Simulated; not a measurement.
# Which axis? Three views of Cs₃Bi₂I₉

Cs₃Bi₂I₉ (space group P6₃/mmc, No. 194); a = 8.328 Å and c = 21.286 Å. This is the relaxed structure, by PBEsol.

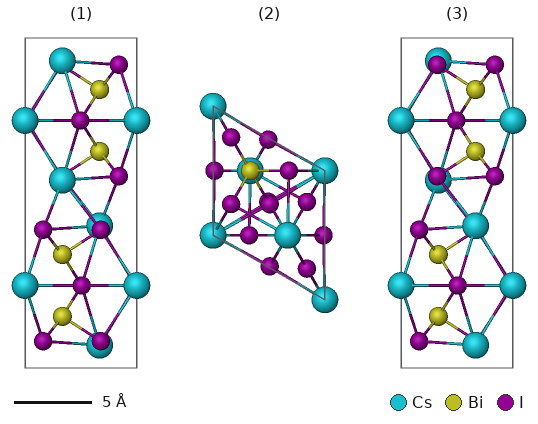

**Which panel looks down c?** Panel (2). Down c the outline of a hexagonal cell is a rhombus with angles of 60° and 120°, 8.33 Å on a side. The other two show rectangles of 7.21 by 21.29 Å, since a and b make an angle of 120° and so one of them is seen foreshortened.

Atoms that lie behind one another merge in such a view: the 34 balls drawn show at 24 places down a, 24 places down b and 18 places down c.

The run (cell relaxation, PBEsol, Cs3Bi2I9, 28 atoms, k-mesh 4×4×1, cutoff 420 eV) took 3.5 s on 1 × NVIDIA GB200 (shared by up to 2 runs) with 16 threads of Arm Neoverse V2, shared host.
